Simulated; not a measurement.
# The vacancy V_Si in Si (Fd-3m) at charge −2

How does the lattice of Si (Fd-3m) respond to V_Si at charge −2, and which states lie at the filling edge? The model is a cell of 54 host atoms with 1 Si taken out.

Calculated with an electronic-structure code; plane-wave PAW DFT, PBEsol; relaxation and single points of a defect supercell at fixed charge in a uniform background.

## Step 1: Set-up

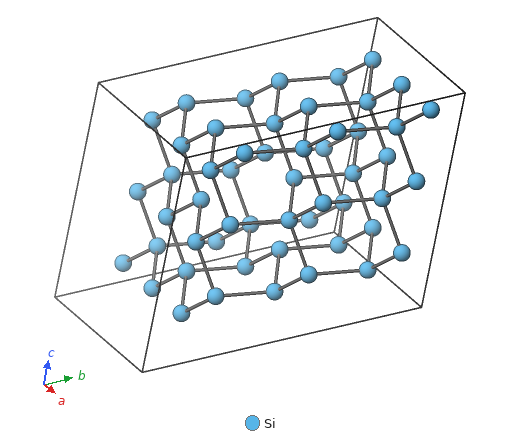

The starting structure, seen slightly off an axis (silicon blue).

The cell holds 53 atoms: 53 Si. Cell: a = 11.527 Å, b = 11.527 Å, c = 11.527 Å, α = 60.0°, β = 60.0°, γ = 60.0°. It derives from Si (space group Fd-3m). Nearest the centre at fractional (0.500, 0.500, 0.500): Si25 at 2.35 Å, Si21 at 2.35 Å, Si9 at 2.35 Å, Si27 at 2.35 Å, Si39 at 3.84 Å, Si45 at 3.84 Å, Si33 at 3.84 Å, Si31 at 3.84 Å. The cell carries charge −2.

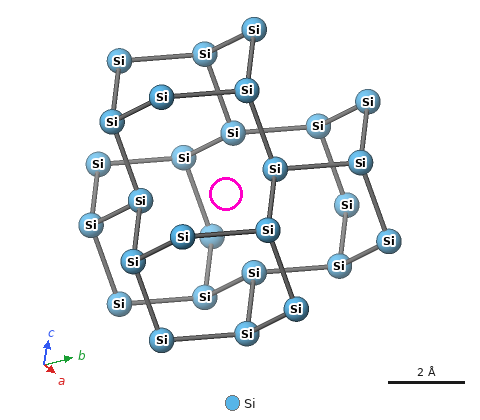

The atoms within 5 Å of the centre. A ring marks the centre wherever it is empty.

Structure file:

```xyz
53
Lattice="0.0000 8.1506 8.1506 8.1506 0.0000 8.1506 8.1506 8.1506 0.0000" Properties=species:S:1:pos:R:3 pbc="T T T"
Si    4.0753    4.0753    4.0753
Si    2.7169    2.7169    2.7169
Si    6.7922    6.7922    4.0753
Si    5.4337    5.4337    2.7169
Si    9.5090    9.5090    4.0753
Si    8.1506    8.1506    2.7169
Si    6.7922    4.0753    6.7922
Si    5.4337    2.7169    5.4337
Si    9.5090    6.7922    6.7922
Si    8.1506    5.4337    5.4337
Si   12.2259    9.5090    6.7922
Si   10.8674    8.1506    5.4337
Si    9.5090    4.0753    9.5090
Si    8.1506    2.7169    8.1506
Si   12.2259    6.7922    9.5090
Si   10.8674    5.4337    8.1506
Si   14.9427    9.5090    9.5090
Si   13.5843    8.1506    8.1506
Si    4.0753    6.7922    6.7922
Si    2.7169    5.4337    5.4337
Si    6.7922    9.5090    6.7922
Si    5.4337    8.1506    5.4337
Si    9.5090   12.2259    6.7922
Si    8.1506   10.8674    5.4337
Si    6.7922    6.7922    9.5090
Si    5.4337    5.4337    8.1506
Si    9.5090    9.5090    9.5090
Si   12.2259   12.2259    9.5090
Si   10.8674   10.8674    8.1506
Si    9.5090    6.7922   12.2259
Si    8.1506    5.4337   10.8674
Si   12.2259    9.5090   12.2259
Si   10.8674    8.1506   10.8674
Si   14.9427   12.2259   12.2259
Si   13.5843   10.8674   10.8674
Si    4.0753    9.5090    9.5090
Si    2.7169    8.1506    8.1506
Si    6.7922   12.2259    9.5090
Si    5.4337   10.8674    8.1506
Si    9.5090   14.9427    9.5090
Si    8.1506   13.5843    8.1506
Si    6.7922    9.5090   12.2259
Si    5.4337    8.1506   10.8674
Si    9.5090   12.2259   12.2259
Si    8.1506   10.8674   10.8674
Si   12.2259   14.9427   12.2259
Si   10.8674   13.5843   10.8674
Si    9.5090    9.5090   14.9427
Si    8.1506    8.1506   13.5843
Si   12.2259   12.2259   14.9427
Si   10.8674   10.8674   13.5843
Si   14.9427   14.9427   14.9427
Si   13.5843   13.5843   13.5843
```

Screening for the image-charge correction: ε∞ = 13.29, ε0 = 13.29, computed on the host (DFPT, PBEsol).

The cell's shortest repeat is 11.5 Å.

The run is spin-polarised, with the moment locked to 2 μB.

## Step 2: Relaxing the atoms, PBEsol

Each atom starts 0.05 Å or so off its site in a random direction: a symmetric start keeps its symmetry, and would miss off-centre moves and Jahn–Teller distortions. Forces are taken at the zone centre alone. The cell holds 2 electrons more than the neutral one, with a uniform background that keeps it neutral on the whole. The moment is locked at 2 μB to get this spin state; other moments, where tried, are runs of their own.

The input, qm2_M2.relax/input.yaml:

```yaml
crystal:
  lattice:
    - [0.0, 2.71686156, 2.71686156]
    - [2.71686156, 0.0, 2.71686156]
    - [2.71686156, 2.71686156, 0.0]
  atoms:
    - { symbol: Si, position: [0.75, 0.75, 0.75] }
    - { symbol: Si, position: [0.5, 0.5, 0.5] }
  supercell: [3, 3, 3]
  defects: [{ vacancy: 27 }]
total_charge: -2
basis:
  ecutwfc: 420
  xc_grid: 2
hamiltonian:
  xc: pbesol
kpoints:
  mp_grid: { grid: [1, 1, 1] }
magnetization:
  spin_polarized: true
  initial_magnetization: 2
  spin_locking: { lock_magnetization: hard }
scf:
  occupations: { method: fixed }
  max_iter: 60
output:
  forces: true
  charged_corrections: { epsilon: 13.29, static_epsilon: 13.29 }
relax:
  f_tol: 0.02
  max_steps: 80
  random_displacement: { amplitude: 0.05, seed: 6595 }
checkpoint:
  write: "../qm2_M2.relax.run"
  compress: false
  write_wavefunctions: true
  write_every: 100000
```

Command:

```
$ dft run input.yaml --threads 4 --pin off --max-ram 6594MiB --backend cpu --events-out ev --progress --plain --runs-dir out
```

Numbers of over 12 decimals in the logs are rounded to 6 here.

The log of the run:

```text
[... repeated set-up lines and file paths are left out, and long positions are rounded to six places ...]
Engine: dft, aarch64-unknown-linux-gnu
Pseudopotentials: kind: paw
Pseudopotential: Si, paw, valence charge 4, recommended cutoff 420 eV (normal), Si.paw
Functional definition: PBEsol
  exchange = pbesol_x
  correlation = pbesol_c
Crystal: 53 atoms, lattice volume = 1082.920 Å³
Basis set: ecut = 420 eV, 21187 PW (Γ), exchange–correlation on 160×160×160 points (8 copies of the dense FFT grid, shifted against one another)
Bands: 161, of which v1, the nominal top of the filled ones, is band 107 counted from 1 (106 counted from 0)
Symmetry: 1 space group operations
k-points: 1
Non-local potential: Si, projectors of the file, l = 0: 2, l = 1: 2, l = 2: 2
PAW form: soft (Blöchl's): semilocal exchange-correlation on the pseudo side does not see the compensation charge
PAW frozen core: Si, regenerated for the run's functional, and the local potential with it (the file was generated under x = pbe(κ = 0.804, μ = 0.219515), c = pbe(β = 0.066725))
PAW one-centre angular grid: Si, 110 points (default); XC on 64 Gauss nodes
Initial density: superposition of atomic densities (chi_scale 0.1, normalization cell)
Starting moments: Σ|m| = 2 μB on 53 of 53 sites
Initial wavefunctions: pseudopotential atomic-orbital guess
Functional: x = pbesol(κ = 0.804, μ = 0.123457), c = pbesol(β = 0.046)
SCF iter   1: F=—  HF=-32912.818004 eV  |F-HF|=—  |Δ(HF+E_count)|=         —  Δρ=2.44e-2 (↑2.38e-2 ↓2.44e-2)  dr2=2.55e1  dr2_m=6.90e-3  M=2.000 μB ∫|m|=2.000 μB  β_m=0.30  ethr=3.10e-3  ⟨swp⟩=4.0  Hψ=1124  notcnv=0  defer=100
preconditioner: auto → Resta (q_TF=auto, 2.082 Å⁻¹)  ε∞=5.9  [insulator: Δε(μ)=0.023 eV  Ē_g=7.447 eV  n_scr=168 (ndim 8)  ℏωp=16.5 eV  f_vac=0.000  ε∞_Penn≈5.9]
spin=Collinear: Resta preconditioning applied to the charge; magnetization (m = ρ↑ − ρ↓) channel mixes plain (no charge-response kernel on spin).
SCF iter   2: F=—  HF=-32909.594696 eV  |F-HF|=—  |Δ(HF+E_count)|=    3.22e0  Δρ=1.81e-2 (↑1.79e-2 ↓1.81e-2)  dr2=1.31e1  dr2_m=1.96e-2  M=2.000 μB ∫|m|=2.007 μB  β_m=0.65  ethr=3.10e-3  ⟨swp⟩=1.0  Hψ=338  notcnv=0  defer=94
SCF iter   3: F=—  HF=-32906.739882 eV  |F-HF|=—  |Δ(HF+E_count)|=    2.85e0  Δρ=6.71e-3 (↑6.71e-3 ↓4.79e-3)  dr2=6.35e0  dr2_m=3.56e-2  M=2.000 μB ∫|m|=2.174 μB  β_m=0.56  ethr=3.10e-3  ⟨swp⟩=2.0  Hψ=403  notcnv=0  defer=100
SCF iter   4: F=—  HF=-32905.948399 eV  |F-HF|=—  |Δ(HF+E_count)|=   7.91e-1  Δρ=2.06e-3 (↑1.84e-3 ↓2.06e-3)  dr2=4.65e-1  dr2_m=3.17e-3  M=2.000 μB ∫|m|=2.705 μB  β_m=0.77  ethr=2.97e-3  ⟨swp⟩=1.0  Hψ=338  notcnv=0  defer=99
SCF iter   5: F=—  HF=-32905.999549 eV  |F-HF|=—  |Δ(HF+E_count)|=   5.12e-2  Δρ=1.84e-3 (↑1.84e-3 ↓1.57e-3)  dr2=5.21e-1  dr2_m=2.59e-3  M=2.000 μB ∫|m|=2.467 μB  β_m=0.77  ethr=2.17e-4  ⟨swp⟩=3.0  Hψ=334  notcnv=0  defer=104
SCF iter   6: F=—  HF=-32905.973929 eV  |F-HF|=—  |Δ(HF+E_count)|=   2.56e-2  Δρ=7.21e-4 (↑7.21e-4 ↓5.76e-4)  dr2=2.04e-2  dr2_m=2.44e-3  M=2.000 μB ∫|m|=2.822 μB  β_m=0.86  ethr=2.17e-4  ⟨swp⟩=2.0  Hψ=232  notcnv=0  defer=103
SCF iter   7: F=—  HF=-32905.987981 eV  |F-HF|=—  |Δ(HF+E_count)|=   1.41e-2  Δρ=5.15e-4 (↑5.15e-4 ↓3.24e-4)  dr2=4.95e-3  dr2_m=1.50e-3  M=2.000 μB ∫|m|=3.014 μB  β_m=0.93  ethr=9.52e-6  ⟨swp⟩=3.0  Hψ=439  notcnv=0  defer=104
SCF iter   8: F=—  HF=-32905.994762 eV  |F-HF|=—  |Δ(HF+E_count)|=   6.78e-3  Δρ=3.43e-4 (↑3.43e-4 ↓2.17e-4)  dr2=3.14e-3  dr2_m=6.16e-4  M=2.000 μB ∫|m|=3.163 μB  β_m=0.96  ethr=2.31e-6  ⟨swp⟩=2.5  Hψ=541  notcnv=0  defer=104
SCF iter   9: F=—  HF=-32905.997540 eV  |F-HF|=—  |Δ(HF+E_count)|=   2.78e-3  Δρ=1.54e-4 (↑1.54e-4 ↓1.12e-4)  dr2=2.09e-3  dr2_m=8.24e-5  M=2.000 μB ∫|m|=3.249 μB  β_m=0.94  ethr=1.47e-6  ⟨swp⟩=3.0  Hψ=450  notcnv=0  defer=104
SCF iter  10: F=—  HF=-32905.997685 eV  |F-HF|=—  |Δ(HF+E_count)|=   1.44e-4  Δρ=7.45e-5 (↑5.91e-5 ↓7.45e-5)  dr2=3.29e-4  dr2_m=2.26e-5  M=2.000 μB ∫|m|=3.262 μB  β_m=0.97  ethr=9.76e-7  ⟨swp⟩=2.0  Hψ=372  notcnv=0  defer=104
SCF iter  11: F=—  HF=-32905.997756 eV  |F-HF|=—  |Δ(HF+E_count)|=   7.17e-5  Δρ=5.28e-5 (↑3.33e-5 ↓5.28e-5)  dr2=9.18e-5  dr2_m=1.23e-5  M=2.000 μB ∫|m|=3.253 μB  β_m=0.98  ethr=1.54e-7  ⟨swp⟩=2.0  Hψ=390  notcnv=0  defer=104
SCF iter  12: F=—  HF=-32905.997873 eV  |F-HF|=—  |Δ(HF+E_count)|=   1.16e-4  Δρ=3.85e-5 (↑2.25e-5 ↓3.85e-5)  dr2=5.40e-5  dr2_m=6.38e-6  M=2.000 μB ∫|m|=3.253 μB  β_m=0.99  ethr=4.29e-8  ⟨swp⟩=2.5  Hψ=444  notcnv=0  defer=104
SCF iter  13: F=—  HF=-32905.997959 eV  |F-HF|=—  |Δ(HF+E_count)|=   8.64e-5  Δρ=3.01e-5 (↑1.98e-5 ↓3.01e-5)  dr2=3.15e-5  dr2_m=4.33e-6  M=2.000 μB ∫|m|=3.248 μB  β_m=1.00  ethr=2.52e-8  ⟨swp⟩=3.0  Hψ=446  notcnv=0  defer=104
SCF iter  14: F=—  HF=-32905.998036 eV  |F-HF|=—  |Δ(HF+E_count)|=   7.73e-5  Δρ=2.15e-5 (↑1.85e-5 ↓2.15e-5)  dr2=2.01e-5  dr2_m=2.74e-6  M=2.000 μB ∫|m|=3.247 μB  β_m=1.00  ethr=1.47e-8  ⟨swp⟩=3.5  Hψ=500  notcnv=0  defer=104
SCF iter  15: F=—  HF=-32905.998082 eV  |F-HF|=—  |Δ(HF+E_count)|=   4.53e-5  Δρ=1.71e-5 (↑1.15e-5 ↓1.71e-5)  dr2=6.19e-6  dr2_m=1.58e-6  M=2.000 μB ∫|m|=3.245 μB  β_m=1.00  ethr=4.67e-9  ⟨swp⟩=2.0  Hψ=1132  notcnv=0
SCF iter  16: F=—  HF=-32905.998112 eV  |F-HF|=—  |Δ(HF+E_count)|=   3.03e-5  Δρ=9.81e-6 (↑8.13e-6 ↓9.81e-6)  dr2=2.74e-6  dr2_m=5.99e-7  M=2.000 μB ∫|m|=3.242 μB  β_m=1.00  ethr=2.89e-9  ⟨swp⟩=4.5  Hψ=974  notcnv=0
SCF iter  17: F=—  HF=-32905.998126 eV  |F-HF|=—  |Δ(HF+E_count)|=   1.44e-5  Δρ=5.98e-6 (↑4.72e-6 ↓5.98e-6)  dr2=1.85e-6  dr2_m=1.93e-7  M=2.000 μB ∫|m|=3.240 μB  β_m=1.00  ethr=1.28e-9  ⟨swp⟩=4.5  Hψ=975  notcnv=0
SCF iter  18: F=—  HF=-32905.998128 eV  |F-HF|=—  |Δ(HF+E_count)|=   1.36e-6  Δρ=3.31e-6 (↑2.47e-6 ↓3.31e-6)  dr2=4.66e-7  dr2_m=5.75e-8  M=2.000 μB ∫|m|=3.239 μB  β_m=1.00  ethr=8.62e-10  ⟨swp⟩=3.5  Hψ=761  notcnv=0
SCF iter  19: F=-32905.998128 eV  HF=-32905.998128 eV  |F-HF|=2.32e-7  |Δ(HF+E_count)|=   4.43e-7  Δρ=2.33e-6 (↑2.33e-6 ↓1.21e-6)  dr2=3.44e-7  dr2_m=1.43e-8  M=2.000 μB ∫|m|=3.238 μB  ethr=2.18e-10  ⟨swp⟩=3.0  Hψ=719  notcnv=0
SCF 1 converged in 19 iterations: F = -32905.998128 eV  dr2 = 3.44e-7
  greatest PAW one-centre occupation: 0.667 electrons in one spin orbital (limit 2), on the Si atom at site 8 (counted from 0), in its partial waves of l = 0
relax step   1: F+E_penalty+E_count = -32905.99812787 eV  Δ(F+E_penalty+E_count) = +0.000e0 eV  max|allowed force component| = 9.439e-1 eV/Å  Δτ_max = 0.0000 Å  (19 SCF iters, dr2 threshold 1.00e-5 eV, accepted)
[... the SCF cycles and remarks between the steps are left out from here to the last step ...]
[...]
relax step  13: F+E_penalty+E_count = -32907.55635917 eV  Δ(F+E_penalty+E_count) = -1.572e-3 eV  max|allowed force component| = 1.122e-2 eV/Å  Δτ_max = 0.0165 Å  (9 SCF iters, accepted)
relax step  14: F+E_penalty+E_count = -32907.55644885 eV  Δ(F+E_penalty+E_count) = -8.967e-5 eV  max|allowed force component| = 6.589e-3 eV/Å  Δτ_max = 0.0024 Å  (6 SCF iters, accepted)
relax step  15: F+E_penalty+E_count = -32907.55648983 eV  Δ(F+E_penalty+E_count) = -4.098e-5 eV  max|allowed force component| = 6.049e-3 eV/Å  Δτ_max = 0.0033 Å  (6 SCF iters, accepted)
relax step  16: F+E_penalty+E_count = -32907.55757995 eV  Δ(F+E_penalty+E_count) = -1.090e-3 eV  max|allowed force component| = 4.627e-2 eV/Å  Δτ_max = 0.0532 Å  (9 SCF iters, accepted)
relax step  17: F+E_penalty+E_count = -32907.56381463 eV  Δ(F+E_penalty+E_count) = -6.235e-3 eV  max|allowed force component| = 1.470e-1 eV/Å  Δτ_max = 0.1377 Å  (8 SCF iters, dr2 threshold 1.80e-6 eV, accepted)
relax step  18: F+E_penalty+E_count = -32907.55470387 eV  Δ(F+E_penalty+E_count) = +9.111e-3 eV  max|allowed force component| = 2.996e-1 eV/Å  Δτ_max = 0.1960 Å  (7 SCF iters, dr2 threshold 2.16e-5 eV, rejected (line search))
relax step  19: F+E_penalty+E_count = -32907.60179163 eV  Δ(F+E_penalty+E_count) = -3.798e-2 eV  max|allowed force component| = 1.381e-1 eV/Å  Δτ_max = 0.0980 Å  (8 SCF iters, accepted)
relax step  20: F+E_penalty+E_count = -32907.62186199 eV  Δ(F+E_penalty+E_count) = -2.007e-2 eV  max|allowed force component| = 9.031e-2 eV/Å  Δτ_max = 0.0977 Å  (6 SCF iters, dr2 threshold 1.68e-5 eV, accepted)
relax step  21: F+E_penalty+E_count = -32907.62449224 eV  Δ(F+E_penalty+E_count) = -2.630e-3 eV  max|allowed force component| = 9.260e-2 eV/Å  Δτ_max = 0.0430 Å  (7 SCF iters, dr2 threshold 3.49e-6 eV, accepted)
relax step  22: F+E_penalty+E_count = -32907.62577407 eV  Δ(F+E_penalty+E_count) = -1.282e-3 eV  max|allowed force component| = 6.724e-2 eV/Å  Δτ_max = 0.0382 Å  (6 SCF iters, dr2 threshold 3.67e-6 eV, accepted)
relax step  23: F+E_penalty+E_count = -32907.63004715 eV  Δ(F+E_penalty+E_count) = -4.273e-3 eV  max|allowed force component| = 1.132e-2 eV/Å  Δτ_max = 0.0227 Å  (5 SCF iters, dr2 threshold 2.38e-6 eV, accepted)
iter 1 solved again at ethr=1.32e-10 eV; its pass at ethr=3.10e-3 eV (dr2=2.83e-7 eV) is discarded
SCF iter   1: F=—  HF=-32907.630047 eV  |F-HF|=—  |Δ(HF+E_count)|=         —  Δρ=1.75e-6 (↑1.75e-6 ↓1.65e-6)  dr2=2.83e-7  dr2_m=2.41e-9  M=2.000 μB ∫|m|=2.150 μB  β_m=0.30  ethr=1.32e-10  ⟨swp⟩=1.0  Hψ=760  notcnv=0  defer=94
SCF iter   2: F=—  HF=-32907.630047 eV  |F-HF|=—  |Δ(HF+E_count)|=   8.75e-9  Δρ=1.30e-6 (↑1.30e-6 ↓1.23e-6)  dr2=1.09e-7  dr2_m=1.42e-9  M=2.000 μB ∫|m|=2.150 μB  β_m=0.59  ethr=1.32e-10  ⟨swp⟩=1.5  Hψ=230  notcnv=0  defer=94
SCF iter   3: F=-32907.630047 eV  HF=-32907.630047 eV  |F-HF|=8.06e-9  |Δ(HF+E_count)|=   4.05e-8  Δρ=4.73e-7 (↑4.73e-7 ↓4.51e-7)  dr2=1.36e-8  dr2_m=1.98e-10  M=2.000 μB ∫|m|=2.150 μB  ethr=4.67e-11  ⟨swp⟩=3.0  Hψ=731  notcnv=0
SCF 24 converged in 3 iterations: F = -32907.630047 eV  dr2 = 1.36e-8
relax step  24: F+E_penalty+E_count = -32907.63004729 eV  Δ(F+E_penalty+E_count) = -1.432e-7 eV  max|allowed force component| = 1.133e-2 eV/Å  Δτ_max = 0.0000 Å  (3 SCF iters, accepted)
NSCF: frozen V_eff on 1 k-points
the band table was solved once a step of the walk had ended and its energy, with any forces and stress, was formed, with the checks that follow a solve (1924 applications of the Hamiltonian). They found nothing against the state; [...]
SCF converged after 3 iterations
Magnetization: 2.0000 μB (108.0000 up, 106.0000 down)
Absolute magnetization: 2.1544 μB (∫|ρ↑−ρ↓|, with the PAW one-centre terms)
Spin contamination: 0.0019 ħ² per cell (⟨S²⟩ above its minimum at these occupations)
Per-site moments (μB) at R_I (Å): [(0.000197114, 0.968165), (0.00590105, 0.967524), (0.010359, 0.964680), [... 50 left out ...]
Free energy (F): -32907.630047 eV
Harris-Foulkes:  -32907.630047 eV  (|F-HF|=8.06e-9)
Internal energy: -32907.630047 eV  (E = F + TS)
E sigma→0 (E₀):  -32907.630047 eV
Fermi energy:    6.490824 (↑ 6.490824, ↓ 5.953672) eV
--- Per-component energies (eV) ---
  E_band       = 224.225882
  E_kinetic    = 2190.651137
  E_local      = -1731.817134  (includes V_loc(G=0)·N_el)
  E_nonlocal   = 1382.244780
  E_hartree    = 512.721235
  E_xc         = -2915.242511
  E_vxc        = -2505.252529  (∫ρ·V_xc dr)
  E_paw        = -26450.550416  (= ΣΔE_a)
  E_vpaw       = -137.042803  (= ΣTr[D̂ρ^β])
  E_aug_tail   = 0.000303  (compensation charges beyond the density's cutoff)
  E_ewald      = -5897.310157
  E_core_change = 1.672715  (= ΣΔE_core)
  E_smearing   = -0.000000  (= −TS)
  E_closure    = -0.000000  (closes the sum)
  E_deformation_potential = -24.631532  (in the stress; not in F)
  Σ components = -32907.630047   (vs F -32907.630047, Δ=0.00e0)
--- Forces (eV/Å), atoms counted from 1 ---
  atom   1  Si     0.00160432    -0.00370748    -0.00132652
  atom   2  Si    -0.00160513    -0.00324041     0.00178977
  [... 6 atoms left out ...]
  atom   9  Si     0.00672304    -0.00458277     0.00296571
  [... 2 atoms left out ...]
  atom  12  Si    -0.00533960    -0.00076044     0.00033138
  [... 8 atoms left out ...]
  atom  21  Si     0.00462150    -0.00614102    -0.00418369
  atom  22  Si    -0.00396554     0.00653824    -0.00161975
  [... 2 atoms left out ...]
  atom  25  Si     0.00222747    -0.00294046     0.00302417
  atom  26  Si     0.00343863    -0.00692042    -0.00051001
  atom  27  Si     0.00173801     0.00595972    -0.00021562
  [... 1 atom left out ...]
  atom  29  Si     0.00150830    -0.00763191     0.00178637
  [... 1 atom left out ...]
  atom  31  Si    -0.00125240    -0.00070232    -0.00172164
  [... 1 atom left out ...]
  atom  33  Si    -0.00118804     0.00198349    -0.00024196
  [... 20 atoms left out ...]
  max |Σ_I F_I| component: 2.74e-5 eV/Å
--- Charged-cell corrections in eV (Makov–Payne, q = -2.000 e, ε = 13.290) ---
  F (periodic)     = -32907.630047  (uncorrected; the corrections below are reported, never added to it)
  E_corr1          = +0.609487  (monopole, q²α_M/2εL)
  F Makov-Payne    = -32907.020560  (F + E_corr1; no measured alignment; for a localised charge, not one spread in a band: unchecked)
  no potential alignment in this run, which stands beside a crystal: run the host's input off dft write-host-input, and read the two finished runs by dft place-levels (neither reads a slab, a wire or a sheet, whose cell leaves a vacuum)
--- Band table (eV) ---
  k-point 0 ↑: bands = ["-6.0288", "-4.9216", "-4.6725", "-4.6717", [... 153 left out ...] "10.2284", "10.2367", "10.9669", "11.3770"]
  k-point 0 ↓: bands = ["-5.9880", "-4.8785", "-4.6332", "-4.6323", [... 153 left out ...] "10.2679", "10.2699", "10.9979", "11.4057"]
--- Relaxed structure (24 steps of the walk, 21 accepted, 0 SCFs on fresh bases) ---
  F+E_penalty+E_count = -32907.63004729 eV   max|allowed force component| = 1.133e-2 eV/Å
  atoms:
    - { symbol: Si, position: [0.248385, 0.254885, 0.248317] }
    - { symbol: Si, position: [0.165434, 0.170460, 0.165538] }
    [... 6 atoms left out ...]
    - { symbol: Si, position: [0.235363, 0.590916, 0.586804] }
    [... 2 atoms left out ...]
    - { symbol: Si, position: [0.166346, 0.500911, 0.833618] }
    [... 8 atoms left out ...]
    - { symbol: Si, position: [0.629322, 0.111971, 0.629276] }
    - { symbol: Si, position: [0.497217, 0.166571, 0.497212] }
    [... 2 atoms left out ...]
    - { symbol: Si, position: [0.586917, 0.591252, 0.234926] }
    - { symbol: Si, position: [0.499169, 0.500927, 0.166260] }
    - { symbol: Si, position: [0.586892, 0.591573, 0.586697] }
    [... 1 atom left out ...]
    - { symbol: Si, position: [0.499211, 0.500947, 0.833483] }
    [... 1 atom left out ...]
    - { symbol: Si, position: [0.498754, 0.834382, 0.168411] }
    [... 1 atom left out ...]
    - { symbol: Si, position: [0.498735, 0.834670, 0.498424] }
    [... 20 atoms left out ...]
```

The job ended after 3.4 min (4 threads of Arm Neoverse V2, shared host; peak memory 1.4 GiB; 13 min of CPU time).

[end of part 1 of 2]

[Logs are printed without paths, hosts, clocks, repeated set-up lines and the standing remarks that a program may print on its own settings, such as how far it seeks lower states.]

[Hosts, paths, dates, database ids (printed as entryN), source tags and the programs' standing remarks are cut or masked in the printed files.]

[A defect's name tells the site on which it was built; relaxed atoms can leave that site.]

[For some hosts the program warned that the k-mesh of the response run may be too coarse for force constants and the static dielectric constant; such warnings are not shown here.]
